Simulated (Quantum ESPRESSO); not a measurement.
**Band-structure run, with input and output: SnSe2 (part 1 of 2)**

System: SnSe2 (3 atoms in the cell).
Method: Kohn-Sham DFT of a periodic cell, PBEsol, PseudoDojo 0.4.1 SR PBEsol standard, no spin polarisation (Quantum ESPRESSO 7.5).

The structure derives from an entry of the Crystallography Open Database.

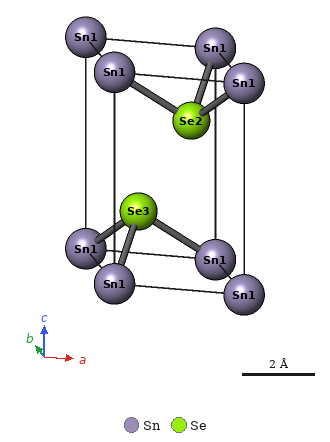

**Figure 1.** The structure (ball-and-stick view of the cell of the calculation, seen slightly off an axis; atoms are numbered from 1 in the order of the input).

**Summary**

```tsv
quantity	value
outcome	converged
space group (tolerance 0.01 Å)	P-3m1 (164)
electrons treated	46
free energy	−8731.7169 eV
Fermi energy	8.850 eV
gap on the k-point mesh	0.72 eV
gap on the band path	0.66 eV
pressure	2.72 GPa
largest force (length of the vector)	0.630 eV/Å
hardware	1 thread of Arm Neoverse V1, 24 GiB of memory available, shared host
wall time	4.9 min
peak memory	0.26 GiB
```

**Input file**
```
&CONTROL
  calculation = 'scf'
  prefix = 'pwscf'
  outdir = './tmp'
  pseudo_dir = './pseudo'
  tprnfor = .true.
  tstress = .true.
  disk_io = 'low'
/
&SYSTEM
  ibrav = 0
  nat = 3
  ntyp = 2
  ecutwfc = 86
  nbnd = 32
  occupations = 'smearing'
  smearing = 'fd'
  degauss = 0.00367493
/
&ELECTRONS
  conv_thr = 6d-10
  electron_maxstep = 120
  mixing_beta = 0.5
/
ATOMIC_SPECIES
Sn   118.7100 Sn.upf
Se    78.9710 Se.upf
CELL_PARAMETERS angstrom
   3.8110000000    0.0000000000    0.0000000000
  -1.9055000000    3.3004228138    0.0000000000
   0.0000000000    0.0000000000    6.1360000000
ATOMIC_POSITIONS crystal
Sn     0.0000000000    0.0000000000    0.0000000000
Se     0.6666666667    0.3333333333    0.7510000000
Se     0.3333333333    0.6666666667    0.2490000000
K_POINTS automatic
8 8 5 0 0 0
```

**File pp_density.in**
```
&INPUTPP
  prefix = 'pwscf'
  outdir = './tmp'
  filplot = 'density.dat'
  plot_num = 0
/
&PLOT
  nfile = 1
  filepp(1) = 'density.dat'
  iflag = 3
  output_format = 6
  fileout = 'density.cube'
/
```

**File pp_potential.in**
```
&INPUTPP
  prefix = 'pwscf'
  outdir = './tmp'
  filplot = 'potential.dat'
  plot_num = 11
/
&PLOT
  nfile = 1
  filepp(1) = 'potential.dat'
  iflag = 3
  output_format = 6
  fileout = 'potential.cube'
/
```

**File pp_elf.in**
```
&INPUTPP
  prefix = 'pwscf'
  outdir = './tmp'
  filplot = 'elf.dat'
  plot_num = 8
/
&PLOT
  nfile = 1
  filepp(1) = 'elf.dat'
  iflag = 3
  output_format = 6
  fileout = 'elf.cube'
/
```

**File bands.in**
```
&CONTROL
  calculation = 'bands'
  prefix = 'pwscf'
  outdir = './tmp'
  pseudo_dir = './pseudo'
  disk_io = 'low'
  verbosity = 'high'
/
&SYSTEM
  ibrav = 0
  nat = 3
  ntyp = 2
  ecutwfc = 86
  nbnd = 32
  occupations = 'smearing'
  smearing = 'fd'
  degauss = 0.00367493
/
&ELECTRONS
  conv_thr = 1d-08
  electron_maxstep = 120
  mixing_beta = 0.5
  diago_full_acc = .true.
/
ATOMIC_SPECIES
Sn   118.7100 Sn.upf
Se    78.9710 Se.upf
CELL_PARAMETERS angstrom
   3.8110000000    0.0000000000    0.0000000000
  -1.9055000000    3.3004228138    0.0000000000
   0.0000000000    0.0000000000    6.1360000000
ATOMIC_POSITIONS crystal
Sn     0.0000000000    0.0000000000    0.0000000000
Se     0.6666666667    0.3333333333    0.7510000000
Se     0.3333333333    0.6666666667    0.2490000000
K_POINTS crystal
60
 0.0000000000  0.0000000000  0.0000000000 1
 0.0714285714  0.0000000000  0.0000000000 1
 0.1428571429  0.0000000000  0.0000000000 1
 0.2142857143  0.0000000000  0.0000000000 1
 0.2857142857  0.0000000000  0.0000000000 1
 0.3571428571  0.0000000000  0.0000000000 1
 0.4285714286  0.0000000000  0.0000000000 1
 0.5000000000  0.0000000000  0.0000000000 1
 0.4583333333  0.0833333333  0.0000000000 1
 0.4166666667  0.1666666667  0.0000000000 1
 0.3750000000  0.2500000000  0.0000000000 1
 0.3333333333  0.3333333333  0.0000000000 1
 0.2962962963  0.2962962963  0.0000000000 1
 0.2592592593  0.2592592593  0.0000000000 1
 0.2222222222  0.2222222222  0.0000000000 1
 0.1851851852  0.1851851852  0.0000000000 1
 0.1481481481  0.1481481481  0.0000000000 1
 0.1111111111  0.1111111111  0.0000000000 1
 0.0740740741  0.0740740741  0.0000000000 1
 0.0370370370  0.0370370370  0.0000000000 1
 0.0000000000  0.0000000000  0.0000000000 1
 0.0000000000  0.0000000000  0.1250000000 1
 0.0000000000  0.0000000000  0.2500000000 1
 0.0000000000  0.0000000000  0.3750000000 1
 0.0000000000  0.0000000000  0.5000000000 1
 0.0625000000  0.0000000000  0.5000000000 1
 0.1250000000  0.0000000000  0.5000000000 1
 0.1875000000  0.0000000000  0.5000000000 1
 0.2500000000  0.0000000000  0.5000000000 1
 0.3125000000  0.0000000000  0.5000000000 1
 0.3750000000  0.0000000000  0.5000000000 1
 0.4375000000  0.0000000000  0.5000000000 1
 0.5000000000  0.0000000000  0.5000000000 1
 0.4666666667  0.0666666667  0.5000000000 1
 0.4333333333  0.1333333333  0.5000000000 1
 0.4000000000  0.2000000000  0.5000000000 1
 0.3666666667  0.2666666667  0.5000000000 1
 0.3333333333  0.3333333333  0.5000000000 1
 0.3030303030  0.3030303030  0.5000000000 1
 0.2727272727  0.2727272727  0.5000000000 1
 0.2424242424  0.2424242424  0.5000000000 1
 0.2121212121  0.2121212121  0.5000000000 1
 0.1818181818  0.1818181818  0.5000000000 1
 0.1515151515  0.1515151515  0.5000000000 1
 0.1212121212  0.1212121212  0.5000000000 1
 0.0909090909  0.0909090909  0.5000000000 1
 0.0606060606  0.0606060606  0.5000000000 1
 0.0303030303  0.0303030303  0.5000000000 1
 0.0000000000  0.0000000000  0.5000000000 1
 0.5000000000  0.0000000000  0.5000000000 1
 0.5000000000  0.0000000000  0.3750000000 1
 0.5000000000  0.0000000000  0.2500000000 1
 0.5000000000  0.0000000000  0.1250000000 1
 0.5000000000  0.0000000000  0.0000000000 1
 0.3333333333  0.3333333333  0.0000000000 1
 0.3333333333  0.3333333333  0.1000000000 1
 0.3333333333  0.3333333333  0.2000000000 1
 0.3333333333  0.3333333333  0.3000000000 1
 0.3333333333  0.3333333333  0.4000000000 1
 0.3333333333  0.3333333333  0.5000000000 1
```

Launch command:
```bash
OMP_NUM_THREADS=1 pw.x -in pw.in > pw.out
OMP_NUM_THREADS=1 pp.x -in pp_density.in > pp_density.out
OMP_NUM_THREADS=1 pp.x -in pp_potential.in > pp_potential.out
OMP_NUM_THREADS=1 pp.x -in pp_elf.in > pp_elf.out
OMP_NUM_THREADS=1 pw.x -in bands.in > bands.out
```

**Output**
```
This program is part of the open-source Quantum ESPRESSO suite
     for quantum simulation of materials; please cite
         "P. Giannozzi et al., J. Phys.:Condens. Matter 21 395502 (2009);
         "P. Giannozzi et al., J. Phys.:Condens. Matter 29 465901 (2017);
         "P. Giannozzi et al., J. Chem. Phys. 152 154105 (2020);
          URL
     in publications or presentations arising from this work. More details at

     Message from routine setup:
     using ibrav=0 with symmetry is DISCOURAGED, use correct ibrav instead

     G-vector sticks info
     --------------------
     sticks:   dense  smooth     PW     G-vecs:    dense   smooth      PW
     Sum        1237    1237    349                56157    56157    8461

     Using Slab Decomposition

     bravais-lattice index     =            0
     lattice parameter (alat)  =       7.2017  a.u.
     unit-cell volume          =     520.8234 (a.u.)^3
     number of atoms/cell      =            3
     number of atomic types    =            2
     number of electrons       =        46.00
     number of Kohn-Sham states=           32
     kinetic-energy cutoff     =      86.0000  Ry
     charge density cutoff     =     344.0000  Ry
     scf convergence threshold =      6.0E-10
     mixing beta               =       0.5000
     number of iterations used =            8  plain     mixing
     Exchange-correlation= PBESOL
                           (   1   4  10   8   0   0   0)

     celldm(1)=   7.201746  celldm(2)=   0.000000  celldm(3)=   0.000000
     celldm(4)=   0.000000  celldm(5)=   0.000000  celldm(6)=   0.000000

     crystal axes: (cart. coord. in units of alat)
               a(1) = (   1.000000   0.000000   0.000000 )
               a(2) = (  -0.500000   0.866025   0.000000 )
               a(3) = (   0.000000   0.000000   1.610076 )

     reciprocal axes: (cart. coord. in units 2 pi/alat)
               b(1) = (  1.000000  0.577350 -0.000000 )
               b(2) = (  0.000000  1.154701  0.000000 )
               b(3) = (  0.000000 -0.000000  0.621089 )

     PseudoPot. # 1 for Sn read from file:
     Sn.upf
     Pseudo is Norm-conserving + core correction, Zval = 14.0
     Generated using ONCVPSP code by D. R. Hamann
     Using radial grid of 1628 points,  6 beta functions with:
                l(1) =   0
                l(2) =   0
                l(3) =   1
                l(4) =   1
                l(5) =   2
                l(6) =   2

     PseudoPot. # 2 for Se read from file:
     Se.upf
     Pseudo is Norm-conserving + core correction, Zval = 16.0
     Generated using ONCVPSP code by D. R. Hamann
     Using radial grid of 1198 points,  6 beta functions with:
                l(1) =   0
                l(2) =   0
                l(3) =   1
                l(4) =   1
                l(5) =   2
                l(6) =   2

     atomic species   valence    mass     pseudopotential
     Sn               14.00   118.71000     Sn( 1.00)
     Se               16.00    78.97100     Se( 1.00)

     12 Sym. Ops., with inversion, found

   Cartesian axes

     site n.     atom                  positions (alat units)
         1        Sn     tau(   1) = (   0.0000000   0.0000000   0.0000000  )
         2        Se     tau(   2) = (   0.5000000   0.2886751   1.2091671  )
         3        Se     tau(   3) = (  -0.0000000   0.5773503   0.4009089  )

     number of k points=    40  Fermi-Dirac smearing, width (Ry)=  0.0037
                       cart. coord. in units 2pi/alat
        k(    1) = (   0.0000000   0.0000000   0.0000000), wk =   0.0062500
        k(    2) = (   0.0000000   0.0000000   0.1242177), wk =   0.0125000
        k(    3) = (   0.0000000   0.0000000   0.2484355), wk =   0.0125000
        k(    4) = (   0.0000000   0.1443376   0.0000000), wk =   0.0375000
        k(    5) = (   0.0000000   0.1443376   0.1242177), wk =   0.0375000
        k(    6) = (   0.0000000   0.1443376   0.2484355), wk =   0.0375000
        k(    7) = (   0.0000000   0.2886751   0.0000000), wk =   0.0375000
        k(    8) = (   0.0000000   0.2886751   0.1242177), wk =   0.0375000
        k(    9) = (   0.0000000   0.2886751   0.2484355), wk =   0.0375000
        k(   10) = (   0.0000000   0.4330127   0.0000000), wk =   0.0375000
        k(   11) = (   0.0000000   0.4330127   0.1242177), wk =   0.0375000
        k(   12) = (   0.0000000   0.4330127   0.2484355), wk =   0.0375000
        k(   13) = (   0.0000000  -0.5773503   0.0000000), wk =   0.0187500
        k(   14) = (   0.0000000  -0.5773503   0.1242177), wk =   0.0375000
        k(   15) = (   0.0000000  -0.5773503   0.2484355), wk =   0.0375000
        k(   16) = (   0.1250000   0.2165064   0.0000000), wk =   0.0375000
        k(   17) = (   0.1250000   0.2165064   0.1242177), wk =   0.0750000
        k(   18) = (   0.1250000   0.2165064   0.2484355), wk =   0.0750000
        k(   19) = (   0.1250000   0.3608439   0.0000000), wk =   0.0750000
        k(   20) = (   0.1250000   0.3608439   0.1242177), wk =   0.0750000
        k(   21) = (   0.1250000   0.3608439   0.2484355), wk =   0.0750000
        k(   22) = (   0.1250000   0.5051815   0.0000000), wk =   0.0750000
        k(   23) = (   0.1250000   0.5051815   0.1242177), wk =   0.0750000
        k(   24) = (   0.1250000   0.5051815   0.2484355), wk =   0.0750000
        k(   25) = (   0.2500000   0.4330127   0.0000000), wk =   0.0375000
        k(   26) = (   0.2500000   0.4330127   0.1242177), wk =   0.0750000
        k(   27) = (   0.2500000   0.4330127   0.2484355), wk =   0.0750000
        k(   28) = (   0.2500000   0.5773503   0.0000000), wk =   0.0375000
        k(   29) = (   0.2500000   0.5773503   0.1242177), wk =   0.0750000
        k(   30) = (   0.2500000   0.5773503   0.2484355), wk =   0.0750000
        k(   31) = (   0.0000000   0.1443376  -0.1242177), wk =   0.0375000
        k(   32) = (   0.0000000   0.1443376  -0.2484355), wk =   0.0375000
        k(   33) = (   0.0000000   0.2886751  -0.1242177), wk =   0.0375000
        k(   34) = (   0.0000000   0.2886751  -0.2484355), wk =   0.0375000
        k(   35) = (   0.0000000   0.4330127  -0.1242177), wk =   0.0375000
        k(   36) = (   0.0000000   0.4330127  -0.2484355), wk =   0.0375000
        k(   37) = (  -0.1250000   0.3608439  -0.1242177), wk =   0.0750000
        k(   38) = (  -0.1250000   0.3608439  -0.2484355), wk =   0.0750000
        k(   39) = (  -0.1250000   0.5051815  -0.1242177), wk =   0.0750000
        k(   40) = (  -0.1250000   0.5051815  -0.2484355), wk =   0.0750000

     Dense  grid:    56157 G-vectors     FFT dimensions: (  45,  45,  72)

     Initial potential from superposition of free atoms

     starting charge      45.9985, renormalised to      46.0000
     Starting wfcs are   27 randomized atomic wfcs +    5 random wfcs

     Self-consistent Calculation

     iteration #  1     ecut=    86.00 Ry     beta= 0.50
     Davidson diagonalization with overlap
     ethr =  1.00E-02,  avg # of iterations =  6.0

     Threshold (ethr) on eigenvalues was too large:
     Diagonalizing with lowered threshold

     Davidson diagonalization with overlap
     ethr =  1.49E-04,  avg # of iterations =  4.2

     total energy              =    -641.75551746 Ry
     estimated scf accuracy    <       0.06725079 Ry

     iteration #  2     ecut=    86.00 Ry     beta= 0.50
     Davidson diagonalization with overlap
     ethr =  1.46E-04,  avg # of iterations =  2.0

     total energy              =    -641.76623405 Ry
     estimated scf accuracy    <       0.01427550 Ry

     iteration #  3     ecut=    86.00 Ry     beta= 0.50
     Davidson diagonalization with overlap
     ethr =  3.10E-05,  avg # of iterations =  3.0

     total energy              =    -641.76900611 Ry
     estimated scf accuracy    <       0.00275849 Ry

     iteration #  4     ecut=    86.00 Ry     beta= 0.50
     Davidson diagonalization with overlap
     ethr =  6.00E-06,  avg # of iterations =  4.1

     total energy              =    -641.76933795 Ry
     estimated scf accuracy    <       0.00020505 Ry

     iteration #  5     ecut=    86.00 Ry     beta= 0.50
     Davidson diagonalization with overlap
     ethr =  4.46E-07,  avg # of iterations =  2.5

     total energy              =    -641.76935271 Ry
     estimated scf accuracy    <       0.00000547 Ry

     iteration #  6     ecut=    86.00 Ry     beta= 0.50
     Davidson diagonalization with overlap
     ethr =  1.19E-08,  avg # of iterations =  2.1

     total energy              =    -641.76935367 Ry
     estimated scf accuracy    <       0.00000050 Ry

     iteration #  7     ecut=    86.00 Ry     beta= 0.50
     Davidson diagonalization with overlap
     ethr =  1.10E-09,  avg # of iterations =  2.1

     total energy              =    -641.76935376 Ry
     estimated scf accuracy    <       0.00000002 Ry

     iteration #  8     ecut=    86.00 Ry     beta= 0.50
     Davidson diagonalization with overlap
     ethr =  4.32E-11,  avg # of iterations =  2.7

     total energy              =    -641.76935377 Ry
     estimated scf accuracy    <          2.7E-09 Ry

     iteration #  9     ecut=    86.00 Ry     beta= 0.50
     Davidson diagonalization with overlap
     ethr =  5.92E-12,  avg # of iterations =  2.0

     End of self-consistent calculation

          k = 0.0000 0.0000 0.0000 (  7055 PWs)   bands (ev):

   -38.4530 -38.4530 -38.4529 -38.4529 -38.4000 -38.4000 -38.3993 -38.3993
   -38.3811 -38.3808 -12.7567 -12.7567 -12.7157 -12.7018 -12.7018  -5.5804
    -3.7882   2.3512   7.7636   7.7636   8.0649   8.0649   8.4716   9.4389
    11.3087  13.0450  13.0450  16.5024  17.3631  17.3631  17.9341  18.5006

          k = 0.0000 0.0000 0.1242 (  7030 PWs)   bands (ev):

   -38.4530 -38.4530 -38.4529 -38.4529 -38.3999 -38.3999 -38.3994 -38.3994
   -38.3810 -38.3809 -12.7567 -12.7567 -12.7156 -12.7018 -12.7018  -5.5281
    -3.9013   2.6252   7.5720   7.7249   7.7249   8.1253   8.1253  10.1332
    11.3141  12.9464  12.9464  16.7417  17.1250  17.1250  17.2661  18.9506

          k = 0.0000 0.0000 0.2484 (  7060 PWs)   bands (ev):

   -38.4530 -38.4530 -38.4529 -38.4529 -38.3998 -38.3998 -38.3995 -38.3995
   -38.3810 -38.3809 -12.7567 -12.7567 -12.7156 -12.7018 -12.7018  -5.4288
    -4.0932   3.1644   6.5620   7.6800   7.6800   8.2065   8.2065  10.7440
    11.2884  12.7949  12.7949  16.5871  16.8368  16.8368  17.2767  18.9786

          k = 0.0000 0.1443 0.0000 (  7019 PWs)   bands (ev):

   -38.4530 -38.4529 -38.4529 -38.4528 -38.4000 -38.4000 -38.3994 -38.3993
   -38.3810 -38.3808 -12.7645 -12.7510 -12.7114 -12.7053 -12.7010  -5.4233
    -3.6866   2.3755   6.3050   7.1796   7.3006   8.3206   8.4772  10.5086
    12.0075  12.8286  13.3494  16.0612  16.8511  17.5436  17.7207  18.1218

          k = 0.0000 0.1443 0.1242 (  7029 PWs)   bands (ev):

   -38.4529 -38.4529 -38.4529 -38.4528 -38.3999 -38.3999 -38.3995 -38.3994
   -38.3810 -38.3808 -12.7645 -12.7510 -12.7114 -12.7053 -12.7010  -5.3715
    -3.7943   2.5903   6.4046   7.2594   7.2692   7.8958   8.1999  10.5979
    12.1668  12.9821  13.4417  16.0028  16.5868  17.2067  17.8785  18.8520

          k = 0.0000 0.1443 0.2484 (  7037 PWs)   bands (ev):

   -38.4530 -38.4529 -38.4529 -38.4528 -38.3998 -38.3998 -38.3996 -38.3995
   -38.3809 -38.3809 -12.7645 -12.7510 -12.7113 -12.7053 -12.7010  -5.2735
    -3.9785   3.0082   6.5816   6.7016   7.2938   7.5696   8.1693  10.7281
    12.1998  13.3173  13.3202  15.6020  16.7198  17.1146  17.8083  19.1432

          k = 0.0000 0.2887 0.0000 (  7028 PWs)   bands (ev):

   -38.4530 -38.4529 -38.4527 -38.4526 -38.4000 -38.4000 -38.3995 -38.3994
   -38.3809 -38.3807 -12.7857 -12.7403 -12.7157 -12.6967 -12.6957  -4.9753
    -3.4483   2.2208   4.8182   6.0847   6.4540   8.2527   8.3281  10.4033
    12.3141  13.8199  14.1006  14.9829  16.5835  17.9865  18.0830  18.8151

          k = 0.0000 0.2887 0.1242 (  7029 PWs)   bands (ev):

   -38.4530 -38.4529 -38.4527 -38.4526 -38.3999 -38.3999 -38.3996 -38.3994
   -38.3809 -38.3807 -12.7857 -12.7403 -12.7157 -12.6967 -12.6957  -4.9261
    -3.5364   2.2282   5.1766   6.1089   6.5274   7.7585   8.1732  10.0189
    12.7035  14.0889  14.7260  15.1896  16.4924  17.1213  17.8233  18.9294

          k = 0.0000 0.2887 0.2484 (  7026 PWs)   bands (ev):

   -38.4529 -38.4529 -38.4527 -38.4526 -38.3998 -38.3998 -38.3997 -38.3995
   -38.3808 -38.3808 -12.7858 -12.7403 -12.7158 -12.6966 -12.6957  -4.8336
    -3.6929   2.3774   5.1968   6.5429   6.6065   7.0796   8.0316   9.9646
    12.9609  14.1856  14.4991  15.2375  16.7270  17.2956  17.9777  18.5723

          k = 0.0000 0.4330 0.0000 (  7008 PWs)   bands (ev):

   -38.4530 -38.4529 -38.4524 -38.4524 -38.4000 -38.4000 -38.3996 -38.3994
   -38.3807 -38.3806 -12.8084 -12.7351 -12.7232 -12.6847 -12.6835  -4.3411
    -3.2846   1.5707   4.1789   5.4728   5.9417   7.6758   8.2098   9.7501
    12.2910  13.9193  14.0143  15.3421  17.7289  18.4551  19.6432  20.6664

          k = 0.0000 0.4330 0.1242 (  7010 PWs)   bands (ev):
```
